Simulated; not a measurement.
## Geometry relaxation of Al$_{3}$N (part 1 of 2)

System: Al$_{3}$N (slab, 4 atoms in the cell).
Method: DFT r2SCAN, scalar-relativistic, plane waves, PAW, no spin polarisation.

The structure derives from an entry of the Crystallography Open Database. The input holds or restrains some coordinates. Forces given for the steps count only the free coordinates. Figures and captions count atoms from 1; the log counts them from 0 in places.

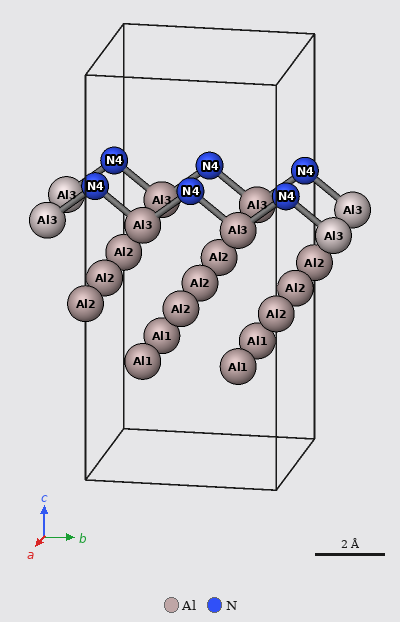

Figure 1. The input geometry (ball-and-stick view of the 2 × 2 repeat of the cell, with the vacuum cut short, seen slightly off an axis; neighbours outside the cell are drawn fainter; atoms are numbered from 1 in the order of the input). An atom can appear more than once, as a periodic image.

Input:
```yaml
crystal:
  lattice:
    - [2.8227735241, 0.0, 0.0]
    - [0.0, 2.8227735241, 0.0]
    - [0.0, 0.0, 19.6006973085]
  atoms:
    - { symbol: Al, position: [0.5, 0.5, 0.2040743723] }
    - { symbol: Al, position: [0.0, 0.0, 0.3086652017] }
    - { symbol: Al, position: [0.5, 0.5, 0.4132861796] }
    - { symbol: "N", position: [0.5, 1.0, 0.4696116265] }
basis:
  ecutwfc: 500
kpoints:
  mp_grid: { grid: [9, 9, 1] }
hamiltonian:
  xc: r2scan
scf:
  occupations: { method: gaussian, width: 0.1 }
output:
  forces: true
  eigenvalues: true
relax:
  adjacent_minimum: "off"
  f_tol: 0.025
  max_steps: 16
  constraints: [{ sites: [0, 1, 2] }, { sites: [3], fix: xy }]
efield:
  axis: 3
  dipole_correction: true
  ramp_width: 0.04
```

Command:
```bash
dft run input.yaml --threads 1 --pin off --max-ram 3072MiB --backend cpu --events-out ev --progress --plain --runs-dir out
```

The program's output:
```
Engine: dft, x86_64-unknown-linux-gnu
Pseudopotentials: kind: paw
Pseudopotential: Al, paw, valence charge 3, recommended cutoff 500 eV (meta_gga), Al.paw
Pseudopotential: N, paw, valence charge 5, recommended cutoff 500 eV (meta_gga), N.paw
Functional definition: r2SCAN
  parameter k0 = 0.174
  parameter k1 = 0.065
  parameter a1 = 4.9479
  exchange = r2scan_x(k0 = k0, k1 = k1, a1 = a1)
  correlation = r2scan_c
Crystal: 4 atoms, lattice volume = 156.179 Å³
Basis set: ecut = 500 eV, 3991 PW (Γ), exchange–correlation on 96×96×576 points (64 copies of the dense FFT grid, shifted against one another)
Bands: 11, of which v1, the nominal top of the filled ones, is band 7 counted from 1 (6 counted from 0)
Symmetry: 4 space group operations
Space group: Pmm2 (ITA 25), of the structure as read, at distance tolerance 5.4e-5 Å
k-points: 25 of 81
Non-local potential: Al, projectors of the file, l = 0: 2, l = 1: 2, l = 2: 1
Non-local potential: N, projectors of the file, l = 0: 2, l = 1: 2, l = 2: 1
PAW form: soft (Blöchl's): semilocal exchange-correlation on the pseudo side does not see the compensation charge
PAW frozen core: Al, regenerated for the run's functional (the file was generated under x = pbe(κ = 0.804, μ = 0.2195149727645171), c = pbe(β = 0.06672455060314922))
PAW frozen core: N, regenerated for the run's functional (the file was generated under x = pbe(κ = 0.804, μ = 0.2195149727645171), c = pbe(β = 0.06672455060314922))
PAW one-centre angular grid: Al, 302 points (default); XC on 160 Gauss nodes
PAW one-centre angular grid: N, 302 points (default); XC on 160 Gauss nodes
Initial density: superposition of atomic densities (neutral atoms: chi_scale 0, normalization atom), corrected by the library's trained network
Initial wavefunctions: pseudopotential atomic-orbital guess
Functional: x = r2scan, c = r2scan; τ floored in thin density (d = 2e-4 eV/Å³)
SCF iter   1: F=—  HF=-2003.484600 eV  |F-HF|=—  |Δ(HF+E_count)|=         —  Δρ=6.28e-3  dr2=3.02e-1  dr2_τ=7.15e-2  ethr=1.77e-3  p=-0.202 e·Å  D=-2.34e-1 V/Å  ΔV_dip=4.59 eV  dr2_dipole=1.26e-1  V_vac-E_F(+/−)=8.51/3.93 eV  ⟨swp⟩=8.7  Hψ=2581  notcnv=0
efield: sawtooth ramp at fractional position 0.8168 (placed from the atoms, in the widest stretch of the axis that holds none; the zero of the levels goes with the place), width 0.0400; the density the first Hamiltonian is built on has a dipole p = -0.202 e·Å; the dipole correction subtracts the counter field D = -2.34e-1 V/Å, which shifts the + side's vacuum level by +4.59 eV against the − side's; the planar-averaged density in the ramp window peaks in size at 6.5e-5 e/Å³
preconditioner: auto → LDOS  [metal: Δε(μ)=0.031 eV  Ē_g=7.700 eV  σ=0.100 eV  W_gap=0.17  n_scr=10 (ndim 8)  ℏωp=11.1 eV  f_vac=0.532  D(μ)=2.72/eV (n_scr^D=10)  β→1.0]
SCF iter   2: F=—  HF=-2003.518680 eV  |F-HF|=—  |Δ(HF+E_count)|=   3.41e-2  Δρ=2.02e-3  dr2=7.92e-2  dr2_τ=1.04e-4  ethr=1.77e-3  p=-0.185 e·Å  D=-2.15e-1 V/Å  ΔV_dip=4.21 eV  dr2_dipole=3.88e-2  V_vac-E_F(+/−)=8.50/4.29 eV  ⟨swp⟩=2.0  Hψ=569  notcnv=0  defer=3
SCF iter   3: F=—  HF=-2003.517871 eV  |F-HF|=—  |Δ(HF+E_count)|=   8.09e-4  Δρ=8.91e-4  dr2=5.17e-3  dr2_τ=3.42e-4  ethr=5.65e-4  p=-0.179 e·Å  D=-2.07e-1 V/Å  ΔV_dip=4.05 eV  dr2_dipole=2.57e-3  V_vac-E_F(+/−)=8.49/4.43 eV  ⟨swp⟩=1.8  Hψ=308  notcnv=0  defer=3
SCF iter   4: F=—  HF=-2003.518146 eV  |F-HF|=—  |Δ(HF+E_count)|=   2.76e-4  Δρ=3.30e-4  dr2=5.43e-4  dr2_τ=5.17e-6  ethr=3.69e-5  p=-0.175 e·Å  D=-2.03e-1 V/Å  ΔV_dip=3.97 eV  dr2_dipole=2.38e-4  V_vac-E_F(+/−)=8.46/4.49 eV  ⟨swp⟩=2.4  Hψ=458  notcnv=0  defer=3
SCF iter   5: F=—  HF=-2003.518153 eV  |F-HF|=—  |Δ(HF+E_count)|=   6.55e-6  Δρ=7.89e-5  dr2=1.61e-5  dr2_τ=3.38e-7  ethr=3.88e-6  p=-0.174 e·Å  D=-2.02e-1 V/Å  ΔV_dip=3.95 eV  dr2_dipole=4.70e-6  V_vac-E_F(+/−)=8.46/4.51 eV  ⟨swp⟩=1.7  Hψ=362  notcnv=0  defer=3
SCF iter   6: F=-2003.518165 eV  HF=-2003.518165 eV  |F-HF|=2.16e-7  |Δ(HF+E_count)|=   1.20e-5  Δρ=2.17e-5  dr2=1.42e-6  dr2_τ=9.34e-9  ethr=1.12e-7  p=-0.173 e·Å  D=-2.01e-1 V/Å  ΔV_dip=3.94 eV  dr2_dipole=1.51e-7  V_vac-E_F(+/−)=8.46/4.52 eV  ⟨swp⟩=10.5  Hψ=1854  notcnv=0
SCF 1 converged in 6 iterations: F = -2003.518165 eV  dr2 = 1.42e-6
  greatest PAW one-centre occupation: 0.838 electrons in one spin orbital (limit 2), on the N atom at site 3 (counted from 0), in its partial waves of l = 0
relax step   1: F+E_penalty+E_count = -2003.51816528 eV  Δ(F+E_penalty+E_count) = +0.000e0 eV  max|allowed force component| = 1.228e0 eV/Å  Δτ_max = 0.0000 Å  (6 SCF iters, dr2 threshold 1.56e-5 eV, accepted)
Initial density: handed on by an earlier stage of this run
Initial wavefunctions: those handed on with the density
iter 1 solved again at ethr=3.48e-4 eV; its pass at ethr=3.10e-3 eV (dr2=4.88e-2 eV) is discarded
SCF iter   1: F=—  HF=-2003.547075 eV  |F-HF|=—  |Δ(HF+E_count)|=         —  Δρ=3.44e-3  dr2=4.86e-2  dr2_τ=1.87e-2  ethr=3.48e-4  p=-0.173 e·Å  D=-2.01e-1 V/Å  ΔV_dip=3.94 eV  dr2_dipole=1.36e-2  V_vac-E_F(+/−)=8.50/4.56 eV  ⟨swp⟩=1.0  Hψ=1239  notcnv=0  defer=2
efield: sawtooth ramp at fractional position 0.8168 (handed on by an earlier solve), width 0.0400; the density the first Hamiltonian is built on has a dipole p = -0.173 e·Å; the dipole correction subtracts the counter field D = -2.01e-1 V/Å, which shifts the + side's vacuum level by +3.94 eV against the − side's; the planar-averaged density in the ramp window peaks in size at 4.7e-7 e/Å³
preconditioner: auto → LDOS  [metal: Δε(μ)=0.046 eV  Ē_g=7.812 eV  σ=0.100 eV  W_gap=0.25  n_scr=10 (ndim 8)  ℏωp=11.1 eV  f_vac=0.530  D(μ)=3.16/eV (n_scr^D=10)  β→1.0]
SCF iter   2: F=—  HF=-2003.549418 eV  |F-HF|=—  |Δ(HF+E_count)|=   2.34e-3  Δρ=1.38e-3  dr2=6.17e-3  dr2_τ=3.25e-4  ethr=3.47e-4  p=-0.171 e·Å  D=-1.98e-1 V/Å  ΔV_dip=3.87 eV  dr2_dipole=2.23e-3  V_vac-E_F(+/−)=8.42/4.54 eV  ⟨swp⟩=2.5  Hψ=461  notcnv=0  defer=2
SCF iter   3: F=—  HF=-2003.549735 eV  |F-HF|=—  |Δ(HF+E_count)|=   3.17e-4  Δρ=6.20e-4  dr2=2.73e-3  dr2_τ=1.17e-5  ethr=4.40e-5  p=-0.171 e·Å  D=-1.98e-1 V/Å  ΔV_dip=3.89 eV  dr2_dipole=9.77e-4  V_vac-E_F(+/−)=8.42/4.54 eV  ⟨swp⟩=1.9  Hψ=355  notcnv=0  defer=2
SCF iter   4: F=—  HF=-2003.549675 eV  |F-HF|=—  |Δ(HF+E_count)|=   5.96e-5  Δρ=1.25e-4  dr2=8.21e-5  dr2_τ=5.77e-7  ethr=6.74e-7  p=-0.171 e·Å  D=-1.98e-1 V/Å  ΔV_dip=3.88 eV  dr2_dipole=4.07e-5  V_vac-E_F(+/−)=8.41/4.52 eV  ⟨swp⟩=9.6  Hψ=2030  notcnv=0
SCF iter   5: F=-2003.549687 eV  HF=-2003.549688 eV  |F-HF|=1.07e-7  |Δ(HF+E_count)|=   1.21e-5  Δρ=2.06e-5  dr2=1.29e-6  dr2_τ=5.28e-8  ethr=5.87e-7  p=-0.171 e·Å  D=-1.98e-1 V/Å  ΔV_dip=3.89 eV  dr2_dipole=5.25e-7  V_vac-E_F(+/−)=8.41/4.52 eV  ⟨swp⟩=7.8  Hψ=1465  notcnv=0
SCF 2 converged in 5 iterations: F = -2003.549687 eV  dr2 = 1.29e-6
relax step   2: F+E_penalty+E_count = -2003.54968740 eV  Δ(F+E_penalty+E_count) = -3.152e-2 eV  max|allowed force component| = 8.678e-1 eV/Å  Δτ_max = 0.0300 Å  (5 SCF iters, dr2 threshold 9.43e-5 eV, accepted)
iter 1 solved again at ethr=1.43e-3 eV; its pass at ethr=3.10e-3 eV (dr2=2.00e-1 eV) is discarded
SCF iter   1: F=—  HF=-2003.564217 eV  |F-HF|=—  |Δ(HF+E_count)|=         —  Δρ=7.58e-3  dr2=2.11e-1  dr2_τ=9.85e-2  ethr=1.43e-3  p=-0.171 e·Å  D=-1.98e-1 V/Å  ΔV_dip=3.89 eV  dr2_dipole=5.14e-2  V_vac-E_F(+/−)=8.48/4.60 eV  ⟨swp⟩=1.0  Hψ=1544  notcnv=0  defer=2
efield: sawtooth ramp at fractional position 0.8168 (handed on by an earlier solve), width 0.0400; the density the first Hamiltonian is built on has a dipole p = -0.171 e·Å; the dipole correction subtracts the counter field D = -1.98e-1 V/Å, which shifts the + side's vacuum level by +3.89 eV against the − side's; the planar-averaged density in the ramp window peaks in size at 7.1e-7 e/Å³
preconditioner: auto → LDOS  [metal: Δε(μ)=0.061 eV  Ē_g=7.947 eV  σ=0.100 eV  W_gap=0.33  n_scr=10 (ndim 8)  ℏωp=11.1 eV  f_vac=0.534  D(μ)=2.33/eV (n_scr^D=10)  β→1.0]
SCF iter   2: F=—  HF=-2003.579195 eV  |F-HF|=—  |Δ(HF+E_count)|=   1.50e-2  Δρ=3.03e-3  dr2=1.91e-2  dr2_τ=2.16e-3  ethr=1.43e-3  p=-0.162 e·Å  D=-1.88e-1 V/Å  ΔV_dip=3.68 eV  dr2_dipole=6.63e-3  V_vac-E_F(+/−)=8.22/4.54 eV  ⟨swp⟩=2.7  Hψ=522  notcnv=0  defer=2
SCF iter   3: F=—  HF=-2003.580682 eV  |F-HF|=—  |Δ(HF+E_count)|=   1.49e-3  Δρ=1.09e-3  dr2=8.23e-3  dr2_τ=6.21e-5  ethr=1.37e-4  p=-0.165 e·Å  D=-1.92e-1 V/Å  ΔV_dip=3.76 eV  dr2_dipole=2.95e-3  V_vac-E_F(+/−)=8.28/4.53 eV  ⟨swp⟩=2.2  Hψ=544  notcnv=0  defer=2
SCF iter   4: F=—  HF=-2003.580292 eV  |F-HF|=—  |Δ(HF+E_count)|=   3.90e-4  Δρ=2.58e-4  dr2=9.14e-5  dr2_τ=2.78e-6  ethr=5.88e-5  p=-0.166 e·Å  D=-1.92e-1 V/Å  ΔV_dip=3.76 eV  dr2_dipole=1.95e-7  V_vac-E_F(+/−)=8.26/4.50 eV  ⟨swp⟩=1.2  Hψ=278  notcnv=0  defer=2
SCF iter   5: F=-2003.580303 eV  HF=-2003.580335 eV  |F-HF|=3.18e-5  |Δ(HF+E_count)|=   4.25e-5  Δρ=6.23e-5  dr2=2.50e-5  dr2_τ=2.38e-7  ethr=3.36e-7  p=-0.166 e·Å  D=-1.92e-1 V/Å  ΔV_dip=3.77 eV  dr2_dipole=1.30e-5  V_vac-E_F(+/−)=8.27/4.49 eV  ⟨swp⟩=11.8  Hψ=2018  notcnv=0
SCF 3 converged in 5 iterations: F = -2003.580303 eV  dr2 = 2.50e-5
  greatest PAW one-centre occupation: 0.839 electrons in one spin orbital (limit 2), on the N atom at site 3 (counted from 0), in its partial waves of l = 0
relax step   3: F+E_penalty+E_count = -2003.58030270 eV  Δ(F+E_penalty+E_count) = -3.062e-2 eV  max|allowed force component| = 1.519e-2 eV/Å  Δτ_max = 0.0682 Å  (5 SCF iters, dr2 threshold 4.71e-5 eV, accepted)
iter 1 solved again at ethr=1.78e-7 eV; its pass at ethr=3.10e-3 eV (dr2=2.49e-5 eV) is discarded
```

Run time: the r2SCAN relaxation behind this (4 atoms in its input) needed 22 s of wall time on one thread of AMD EPYC 9R45 (Zen 5), with a peak memory of 0.74 GiB. The host was shared with other jobs. The program was a development build.
